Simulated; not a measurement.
## Single-point calculation of Pt

System: Pt (I4/mmm, 2 atoms in the cell).
Method: DFT, LDA, plane waves, PAW, Ueff = 5 eV on Pt d, no spin polarisation.

The structure derives from a Materials Project entry.

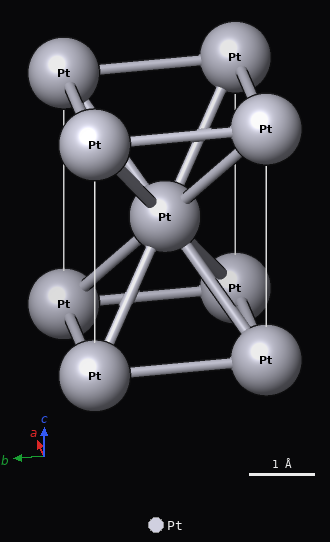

*The structure (ball-and-stick view of the reduced cell, seen at an oblique angle).*

Key numbers:

- outcome: converged
- space group (tolerance 0.01 Å): I4/mmm (139)
- electrons treated: 36
- free energy: −24485.5256 eV
- Fermi energy: 21.804 eV
- gap on the k-point mesh: none (metallic)
- pressure: −1.16 GPa
- largest force (length of the vector): under 0.001 eV/Å
- hardware: 4 threads of Arm Neoverse N1, 24 GiB of memory available, shared host
- wall time: 6.1 s (CPU time 23 s)
- peak memory: 0.47 GiB

Notes:

Settings chosen away from the usual ones: hamiltonian.hubbard set to {"sites": [{"species": "Pt", "l": "d", "u_eff": 5.0}], "double_counting": "fll"}. Spin–orbit coupling is left out, which matters for Pt.

Input file:
```yaml
crystal:
  lattice:
    - [3.9621891203, 0.0, -1.0e-10]
    - [0.0, 3.9621891203, 0.0]
    - [-1.9810945601, 0.0, 1.8995538458]
  atoms:
    - { symbol: Pt, position: [0.0, 0.0, 0.0] }
    - { symbol: Pt, position: [0.5, 0.5, 0.0] }
basis:
  ecutwfc: 420
kpoints:
  mp_grid: { grid: [9, 9, 18] }
hamiltonian:
  xc: lda
  hubbard: { sites: [{ species: Pt, l: d, u_eff: 5.0 }], double_counting: fll }
scf:
  occupations: { method: gaussian, width: 0.1 }
output:
  forces: true
  eigenvalues: true
  stress: true
```

Run as:
```bash
dft run input.yaml --threads 4 --pin off --max-ram 8192MiB --backend cpu --events-out ev --progress --plain --runs-dir out
```

Log:
```
Pt: projections on atomic orbitals take those of the free atom [Kr 4d10 4f14] 5s2 5p6 5d9 6s1, of charge +0.00 (hamiltonian.pseudopotentials.projection_atoms); the dataset's partial waves leave at most 9.1e-5 of an orbital's norm unspanned inside its sphere
Engine: dft, aarch64-unknown-linux-gnu
Pseudopotentials: kind: paw
Pseudopotential: Pt, paw, valence charge 18, recommended cutoff 420 eV (normal), Pt.paw
Functional definition: SPW92
  exchange = slater_x
  correlation = pw_c
Crystal: 2 atoms, lattice volume = 29.821 Å³
Basis set: ecut = 420 eV, 585 PW (Γ)
Bands: 22, of which v1, the nominal top of the filled ones, is band 18 counted from 1 (17 counted from 0)
Symmetry: 16 space group operations
Space group: I4/mmm (ITA 139), of the structure as read, at distance tolerance 3.1e-5 Å
k-points: 250 of 1458
Non-local potential: Pt, projectors of the file, l = 0: 3, l = 1: 2, l = 2: 2, l = 3: 1
PAW form: soft (Blöchl's): semilocal exchange-correlation on the pseudo side does not see the compensation charge
PAW frozen core: Pt, regenerated for the run's functional, and the local potential with it (the file was generated under x = pbe(κ = 0.804, μ = 0.2195149727645171), c = pbe(β = 0.06672455060314922))
PAW one-centre angular grid: Pt, 590 points (default); XC on 64 Gauss nodes
Initial density: superposition of atomic densities (chi_scale 0.1, normalization cell)
Initial wavefunctions: pseudopotential atomic-orbital guess
Functional: x = slater, c = lda
SCF iter   1: F=—  HF=-24485.863445 eV  |F-HF|=—  |Δ(HF+E_count)|=         —  Δρ=6.60e-2  dr2=1.15e0  ethr=3.10e-3  ⟨swp⟩=4.3  Hψ=20479  notcnv=0
preconditioner: auto → Kerker (q_TF=auto, 2.815 Å⁻¹)  [metal: Δε(μ)=0.008 eV  Ē_g=10.567 eV  σ=0.100 eV  W_gap=0.05  n_scr=14 (ndim 8)  ℏωp=30.4 eV  f_vac=0.000  D(μ)=2.68/eV (n_scr^D=36)]
SCF iter   2: F=—  HF=-24485.580786 eV  |F-HF|=—  |Δ(HF+E_count)|=   2.83e-1  Δρ=3.18e-2  dr2=2.36e-1  ethr=3.10e-3  ⟨swp⟩=2.0  Hψ=8432  notcnv=0  defer=11
SCF iter   3: F=—  HF=-24485.524584 eV  |F-HF|=—  |Δ(HF+E_count)|=   5.62e-2  Δρ=6.06e-3  dr2=3.87e-3  ethr=6.56e-4  ⟨swp⟩=2.0  Hψ=8902  notcnv=0  defer=10
SCF iter   4: F=—  HF=-24485.525564 eV  |F-HF|=—  |Δ(HF+E_count)|=   9.81e-4  Δρ=6.71e-4  dr2=1.12e-4  ethr=1.07e-5  ⟨swp⟩=2.3  Hψ=10030  notcnv=0  defer=10
SCF iter   5: F=—  HF=-24485.525553 eV  |F-HF|=—  |Δ(HF+E_count)|=   1.12e-5  Δρ=1.80e-4  dr2=5.71e-6  ethr=3.11e-7  ⟨swp⟩=2.5  Hψ=9457  notcnv=0  defer=10
SCF iter   6: F=—  HF=-24485.525553 eV  |F-HF|=—  |Δ(HF+E_count)|=   3.69e-7  Δρ=3.13e-5  dr2=1.75e-7  ethr=1.59e-8  ⟨swp⟩=1.0  Hψ=5487  notcnv=0  defer=10
SCF iter   7: F=-24485.525553 eV  HF=-24485.525553 eV  |F-HF|=1.96e-9  |Δ(HF+E_count)|=   2.09e-8  Δρ=6.17e-6  dr2=7.40e-9  ethr=2.78e-10  ⟨swp⟩=4.1  Hψ=17736  notcnv=0
SCF 1 converged in 7 iterations: F = -24485.525553 eV  dr2 = 7.40e-9
  greatest PAW one-centre occupation: 1.000 electrons in one spin orbital (limit 2), on the Pt atom at site 1 (counted from 0), in its partial waves of l = 0
SCF converged after 7 iterations
Free energy (F): -24485.525553 eV
Harris-Foulkes:  -24485.525553 eV  (|F-HF|=1.96e-9)
Internal energy: -24485.511725 eV  (E = F + TS)
E sigma→0 (E₀):  -24485.518639 eV
Entropy (-TS):   -0.013828 eV (-6.914 meV/atom)
Fermi energy:    21.803705 eV
--- Per-component energies (eV) ---
  E_band       = -284.113574
  E_kinetic    = 1283.759934
  E_local      = -2926.700100  (includes V_loc(G=0)·N_el)
  E_nonlocal   = 417.440612
  E_hartree    = 1088.372054
  E_xc         = -521.620081
  E_vxc        = -606.587724  (∫ρ·V_xc dr)
  E_hubbard    = 4.085586  (on-site DFT+U / exact-exchange correction)
  E_vhub       = -37.255481  (the Hubbard potential's part of the band-sum identity)
  E_paw        = -18357.038446  (= ΣΔE_a)
  E_vpaw       = -591.511851  (= ΣTr[D̂ρ^β])
  E_aug_tail   = 0.000346  (compensation charges beyond the density's cutoff)
  E_ewald      = -5474.739369
  E_core_change = 0.927739  (= ΣΔE_core)
  E_smearing   = -0.013828  (= −TS)
  E_closure    = -0.000000  (closes the sum)
  Σ components = -24485.525553   (vs F -24485.525553, Δ=0.00e0)
--- Forces (eV/Å), atoms counted from 1 ---
  atom   1  Pt    -0.00000000     0.00000000     0.00000000
  atom   2  Pt     0.00000000    -0.00000000     0.00000000
  max |Σ_I F_I| component: 3.94e-30 eV/Å
--- Stress (GPa, compression-positive) ---
       -1.983885      -0.000000       0.000000
       -0.000000      -1.983885       0.000000
        0.000000       0.000000       0.491194
  P = ⅓ Tr σ = -1.1589 GPa (-11.589 kbar)
--- Band table (eV; the first three rows and the last of 250) ---
  k-point 0: bands = ["-74.7355", "-74.7031", "-29.1394", "-28.8750", "-28.8152", "-28.6718", "-28.6615", "-28.6615", "12.9780", "14.1972", "14.9853", "17.7646", "17.7646", "18.1336", "19.5362", "20.0322", "21.4865", "22.0653", "22.5924", "24.8599", "32.0192", "34.8983"]
  k-point 1: bands = ["-74.7340", "-74.7018", "-29.1315", "-28.8770", "-28.8261", "-28.6876", "-28.6684", "-28.6684", "13.1567", "14.3294", "15.0907", "17.8533", "17.8533", "18.0017", "19.5892", "19.9060", "21.3132", "21.5789", "22.0660", "25.9712", "31.6595", "34.7851"]
  k-point 2: bands = ["-74.7296", "-74.6985", "-29.1077", "-28.8822", "-28.8573", "-28.7326", "-28.6882", "-28.6882", "13.6680", "14.7001", "15.4060", "17.6386", "18.1181", "18.1181", "19.5637", "19.7441", "20.0861", "20.8245", "22.0678", "27.7446", "30.9575", "34.4058"]
  k-point 249: bands = ["-74.7126", "-74.7080", "-29.0116", "-28.9809", "-28.9061", "-28.8636", "-28.7577", "-28.7350", "16.1652", "16.4264", "16.9837", "17.0489", "17.0632", "17.4998", "18.6912", "18.9853", "19.5481", "20.0739", "23.2203", "24.2990", "34.8083", "35.7689"]
Occupation matrices written to [file]
```

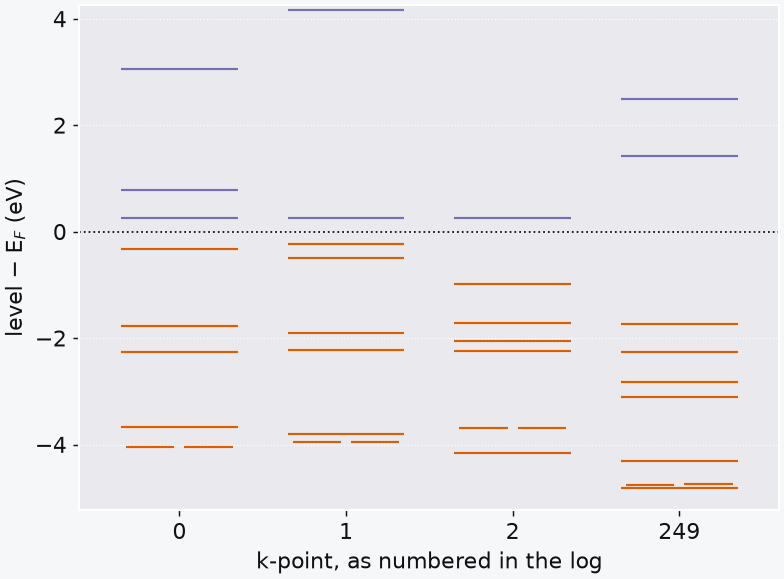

*Kohn–Sham levels near the Fermi level (dotted) at the few k-points that the log prints; levels within 0.02 eV of each other stand side by side.*

The system is metallic on the full mesh.
